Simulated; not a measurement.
# Spin–orbit coupling in the absorption of CdF₂

CdF₂ in the cubic space group Fm3̄m, a = 5.388 Å. Both runs use PBE on 10 × 10 × 10 k-points, from independent transitions between the bands; one adds spin–orbit coupling. The plot shows ε₂.

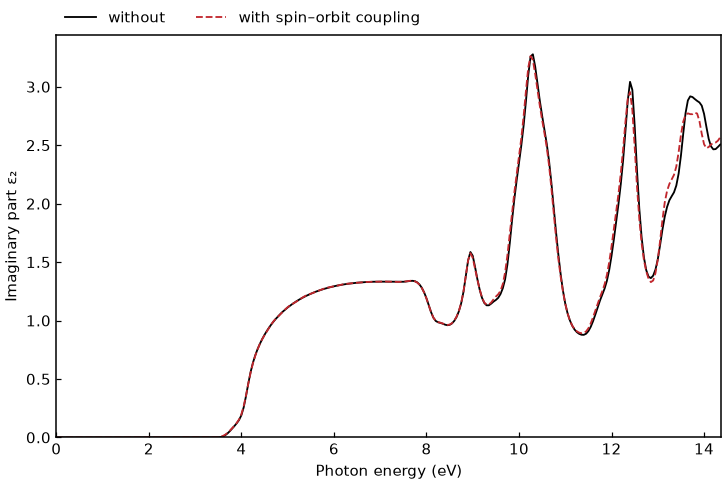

| run | smallest vertical gap (eV) | ε∞ | one peak of ε₂ (eV) |
| --- | --- | --- | --- |
| without | 3.60 | 2.95 | 10.3 |
| with spin–orbit coupling | 3.51 | 2.95 | 10.3 |

The coupling changes the smallest vertical gap by −0.09 eV. In the range drawn the two curves lie at most 8 % of the tallest peak apart. Small bumps can be left over from the k-mesh. Excitons are missing, so measured absorption is stronger near its onset. Local fields are left out. The smallest gap of all, 3.16 eV on the mesh, is indirect; the weak absorption that sets in there needs phonons and is missing here. PBE as a rule gives too small a gap.

Values given without a source come from calculations.

What the underlying runs cost (SCF and optical response, CdF2, 3 atoms, k-mesh 7×7×7, cutoff 420 eV, dense mesh 10×10×10), all on 2 threads of Intel Xeon Platinum 8259CL at 2.50GHz (Skylake/Cascade Lake), shared host:

| level | wall time |
| --- | --- |
| PBE | 31 s |
| PBE, spin-orbit | 71 s |
